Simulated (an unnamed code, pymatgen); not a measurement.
# Lattice constants of Th₂N₂Te: measured and computed

Th₂N₂Te (space group I4/mmm, No. 139), with a = 4.094 Å and c = 13.014 Å, as measured (Acta Crystallographica B 26, 823 (1970)). The cell and the atoms were relaxed at zero pressure with four functionals in the unnamed code.

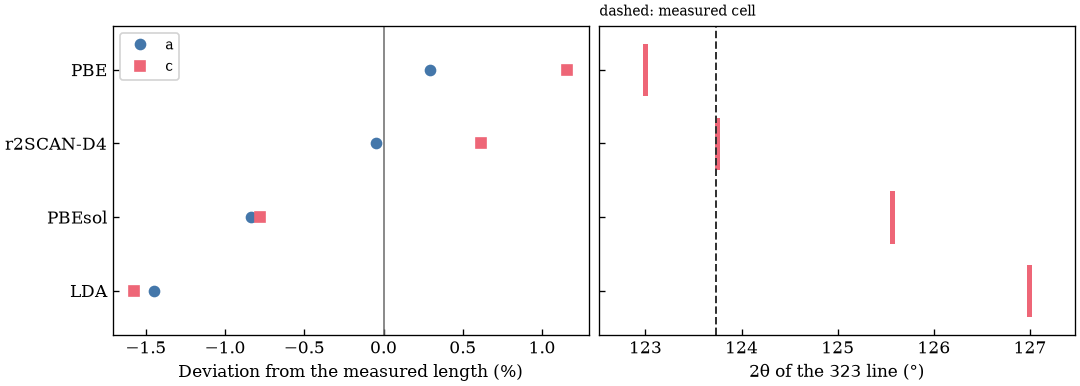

r2SCAN-D4 comes closest to the measured volume (+0.5 %); LDA gives the smallest cell (−4.4 %) and PBE the largest (+1.7 %). LDA, PBEsol and PBE follow in their usual order: LDA binds most strongly, PBE least. In a powder pattern that matters: with Fe Kα radiation (1.9373 Å) the (323) line stands at 123.74° for the measured cell and between 123.00° and 126.99° for the computed ones. The computed cells leave out thermal expansion and zero-point motion, which usually make a real cell slightly larger; the temperature of the measurement isn't recorded.

| functional | a (Å) | c (Å) | volume (%) |
| --- | --- | --- | --- |
| measured | 4.094 | 13.014 |  |
| LDA | 4.035 | 12.809 | −4.4 |
| PBEsol | 4.060 | 12.912 | −2.4 |
| r2SCAN-D4 | 4.092 | 13.094 | +0.5 |
| PBE | 4.106 | 13.165 | +1.7 |

Run times and hardware (Th2TeN2), all on 2 threads of Arm Neoverse N1, shared host:

| program | run | level | atoms | k-mesh | cutoff | wall time |
| --- | --- | --- | --- | --- | --- | --- |
| pymatgen | X-ray powder pattern | – | – | – | – | 2.2 s |
| unnamed code | cell relaxation | PBEsol | 5 | 9×9×9 | 420 eV | 2.9 min |
| unnamed code | cell relaxation | r2SCAN-D4 | 5 | 9×9×9 | 500 eV | 3.2 min |
| unnamed code | cell relaxation | LDA | 5 | 9×9×9 | 420 eV | 2.3 min |
| unnamed code | cell relaxation | PBE | 5 | 9×9×9 | 420 eV | 3.2 min |
